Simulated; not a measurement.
# C2H4ClNO: basis-set convergence

Aim: see how fast density functionals converge with the basis set for C2H4ClNO.

Program: an electronic-structure code, Gaussian basis. Level of theory: one geometry, several basis sets. These are calculated values, not measurements.

The runs, in order: PBE0-D4/def2-SVP; ωB97M-V/def2-SVP; PBE0-D4/def2-QZVPP; ωB97M-V/def2-QZVPP; the functionals' def2-TZVPP values are taken from earlier runs.

## (1) The geometry

All runs share one geometry, relaxed beforehand with PBE0-D4 in a triple-zeta def2 set.

SMILES `C/N=C(/O)Cl`, 9 atoms, charge 0, spin multiplicity 1.

Atoms are counted from 1 here; the program's logs count them from 0.

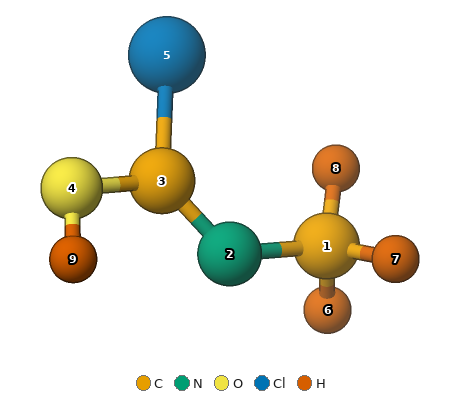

The geometry (carbon amber, nitrogen teal, oxygen yellow, chlorine blue, hydrogen orange); atoms are numbered from 1 in the order of the file.

## (2) PBE0-D4 in def2-SVP

Input file in.yaml:

```yaml
crystal:
  periodic: [false, false, false]
  atoms:
    - {symbol: C, position_ang: [0.975474, 0.468281, 0.807486]}
    - {symbol: N, position_ang: [0.305845, -0.486233, -0.026752]}
    - {symbol: C, position_ang: [-0.774009, -0.262136, -0.602975]}
    - {symbol: O, position_ang: [-1.395914, -1.152126, -1.379899]}
    - {symbol: Cl, position_ang: [-1.711399, 1.205589, -0.546797]}
    - {symbol: H, position_ang: [1.971134, 0.663563, 0.401387]}
    - {symbol: H, position_ang: [1.112986, 0.039822, 1.803315]}
    - {symbol: H, position_ang: [0.439503, 1.417822, 0.901528]}
    - {symbol: H, position_ang: [-0.835119, -1.940882, -1.374394]}
basis:
  gaussian: {orbitals: def2-SVP}
hamiltonian: {xc: pbe0, dispersion: d4}
output: {orbitals: {seedname: orbitals}}
```

Started as:

```bash
> dft run in.yaml --threads 2 --pin off --events-out ev --progress --plain --max-ram 4352MiB
```

Log:

```text
Functional definition: PBE0
  name "PBE0"
  cite "Adamo & Barone, J. Chem. Phys. 110, 6158 (1999) doi:10.1063/1.478522"
  cite "Perdew, Burke & Ernzerhof, Phys. Rev. Lett. 77, 3865 (1996) doi:10.1103/PhysRevLett.77.3865"
  parent pbe
  parameter a = 0.25
  parameter kappa = 0.804
  parameter beta = 0.06672455060314922
  exchange = (1 - a)*pbe_x(kappa = kappa, mu = beta*pi^2/3) + a*exact_x
  correlation = pbe_c(beta = beta)
1076 factors; their error is unknown
mean field evaluation 1: about -18173.9071 eV, gradient 5.3e1 eV
mean field evaluation 2: about -18164.7142 eV, gradient 8.3e1 eV
mean field evaluation 4: about -18179.8768 eV, gradient 5.0e0 eV
mean field evaluation 8: about -18179.9228 eV, gradient 1.1e-1 eV
mean field evaluation 16: about -18179.9689 eV, gradient 5.2e-5 eV
mean field -18179.96893007 eV, -668.1015353545 hartree, gradient 5.2e-5 eV, S^2 0.000000; 0 other end points of the search recorded, 0 dependent functions left out
reference -18179.96895153 eV, -668.1015361432 hartree; 24, 24 occupied and 70, 70 virtual orbitals, 1076 factors
Total energy: -18180.11944845 eV, -668.1070668029 hartree
```

Wall time 1.5 s (2 threads of Arm Neoverse V2, shared host).

## (3) ωB97M-V in def2-SVP

Edit in.yaml of step 2 so:

```diff
@@ -14,3 +14,3 @@
   gaussian: {orbitals: def2-SVP}
-hamiltonian: {xc: pbe0, dispersion: d4}
+hamiltonian: {xc: {name: wB97M-V}}
 output: {orbitals: {seedname: orbitals}}
```

Same command.

Log (excerpt; [...] marks lines left out):

```text
Functional definition: wB97M-V
  name "wB97M-V"
  cite "Mardirossian & Head-Gordon, J. Chem. Phys. 144, 214110 (2016) doi:10.1063/1.4952647"
  cite "Becke, J. Chem. Phys. 107, 8554 (1997) doi:10.1063/1.475007"
  cite "Vydrov & Van Voorhis, J. Chem. Phys. 133, 244103 (2010) doi:10.1063/1.3521275"
  # Of w^i u^j: cxij and so on, Table III.
[...]
  gx(w, u) = 1 - cx + cx01*u + cx10*w
  gss(w, u) = css00 + css04*u^4 + css10*w + css20*w^2 + css43*w^4*u^3
  gos(w, u) = cos00 + cos10*w + (cos20 + cos21*u)*w^2 + (cos60 + cos61*u)*w^6
[...]
      + integral(e_c_pw_mod_opposite_spin*gos(b97_w_opposite, b97_u_opposite)) + vv10(b, c)
1069 factors; their error is unknown
223 factors; integrals over basis functions are off by at most 8.5e-6 eV
[...]
mean field -18187.64720294 eV, -668.3837066781 hartree, gradient 3.2e-5 eV, S^2 0.000000; 0 other end points of the search recorded, 0 dependent functions left out
reference -18187.64723546 eV, -668.3837078729 hartree; 24, 24 occupied and 70, 70 virtual orbitals, 1069 factors
Total energy: -18187.64723546 eV, -668.3837078729 hartree
```

Run time: 5.5 s. Hardware: 2 threads of Arm Neoverse V2, shared host.

## (4) PBE0-D4 in def2-QZVPP

Edit in.yaml of step 3 so:

```diff
@@ -13,4 +13,4 @@
 basis:
-  gaussian: {orbitals: def2-SVP}
-hamiltonian: {xc: {name: wB97M-V}}
+  gaussian: {orbitals: "def2-QZVPP.json"}
+hamiltonian: {xc: pbe0, dispersion: d4}
 output: {orbitals: {seedname: orbitals}}
```

Same command.

Log:

```text
Functional definition: PBE0
  name "PBE0"
  cite "Adamo & Barone, J. Chem. Phys. 110, 6158 (1999) doi:10.1063/1.478522"
  cite "Perdew, Burke & Ernzerhof, Phys. Rev. Lett. 77, 3865 (1996) doi:10.1103/PhysRevLett.77.3865"
  parent pbe
  parameter a = 0.25
  parameter kappa = 0.804
  parameter beta = 0.06672455060314922
  exchange = (1 - a)*pbe_x(kappa = kappa, mu = beta*pi^2/3) + a*exact_x
  correlation = pbe_c(beta = beta)
1313 factors; their error is unknown
mean field evaluation 1: about -18182.4942 eV, gradient 6.7e1 eV
mean field evaluation 2: about -18165.2657 eV, gradient 1.1e2 eV
mean field evaluation 4: about -18191.3525 eV, gradient 8.9e0 eV
mean field evaluation 8: about -18191.4820 eV, gradient 2.5e-1 eV
mean field evaluation 16: about -18191.4986 eV, gradient 2.9e-4 eV
mean field -18191.49855590 eV, -668.5252412889 hartree, gradient 2.6e-5 eV, S^2 0.000000; 0 other end points of the search recorded, 0 dependent functions left out
reference -18191.49858966 eV, -668.5252425293 hartree; 24, 24 occupied and 394, 394 virtual orbitals, 1313 factors
Total energy: -18191.64908658 eV, -668.5307731891 hartree
```

It took 11 s on 2 threads of Arm Neoverse V2, shared host; peak memory 1.1 GiB.

## (5) ωB97M-V in def2-QZVPP

Edit in.yaml of step 4 so:

```diff
@@ -14,3 +14,3 @@
   gaussian: {orbitals: "def2-QZVPP.json"}
-hamiltonian: {xc: pbe0, dispersion: d4}
+hamiltonian: {xc: {name: wB97M-V}}
 output: {orbitals: {seedname: orbitals}}
```

Launched as before.

Log (excerpt; [...] marks lines left out):

```text
Functional definition: wB97M-V
  name "wB97M-V"
  cite "Mardirossian & Head-Gordon, J. Chem. Phys. 144, 214110 (2016) doi:10.1063/1.4952647"
  cite "Becke, J. Chem. Phys. 107, 8554 (1997) doi:10.1063/1.475007"
  cite "Vydrov & Van Voorhis, J. Chem. Phys. 133, 244103 (2010) doi:10.1063/1.3521275"
  # Of w^i u^j: cxij and so on, Table III.
[...]
  gx(w, u) = 1 - cx + cx01*u + cx10*w
  gss(w, u) = css00 + css04*u^4 + css10*w + css20*w^2 + css43*w^4*u^3
  gos(w, u) = cos00 + cos10*w + (cos20 + cos21*u)*w^2 + (cos60 + cos61*u)*w^6
[...]
      + integral(e_c_pw_mod_opposite_spin*gos(b97_w_opposite, b97_u_opposite)) + vv10(b, c)
1297 factors; their error is unknown
301 factors; integrals over basis functions are off by at most 2.2e-5 eV
[...]
mean field -18199.31865254 eV, -668.8126245396 hartree, gradient 2.0e-5 eV, S^2 0.000000; 0 other end points of the search recorded, 0 dependent functions left out
reference -18199.31870463 eV, -668.8126264540 hartree; 24, 24 occupied and 394, 394 virtual orbitals, 1297 factors
Total energy: -18199.31870463 eV, -668.8126264540 hartree
```

Run time: 25 s. Hardware: 2 threads of Arm Neoverse V2, shared host; peak memory 1.4 GiB.

## (6) Functionals by basis

The def2-TZVPP values come from earlier runs at the same geometry.

```tsv
functional	basis	functions	energy (eV)	from the largest (eV)	HOMO (eV)	LUMO (eV)
PBE0-D4	def2-SVP	94	-18180.1194	11.530	-7.75	0.66
PBE0-D4	def2-TZVPP	222	-18190.9712	0.678	-7.89	0.36
PBE0-D4	def2-QZVPP	418	-18191.6491	0.000	-7.93	0.25
ωB97M-V	def2-SVP	94	-18187.6472	11.671	-9.96	2.99
ωB97M-V	def2-TZVPP	222	-18198.6705	0.648	-10.14	2.36
ωB97M-V	def2-QZVPP	418	-18199.3187	0.000	-10.18	1.73
```

## (7) Summary of results

| quantity | value |
| --- | --- |
| PBE0-D4: double and triple zeta above quadruple | 11.53, 0.68 eV |
| ωB97M-V: double and triple zeta above quadruple | 11.67, 0.65 eV |

In words: PBE0-D4 gains 10.85 eV from double to triple zeta, then 0.68 eV more. These are total energies; as a rule much of such shifts cancels in differences, which this series doesn't test. The LUMO of ωB97M-V is positive and keeps falling with the basis (2.99 to 1.73 eV): an unbound level that the basis holds in place.

For PBE0-D4 the largest set took about 7 times as long as the smallest (11 s against 1.5 s).
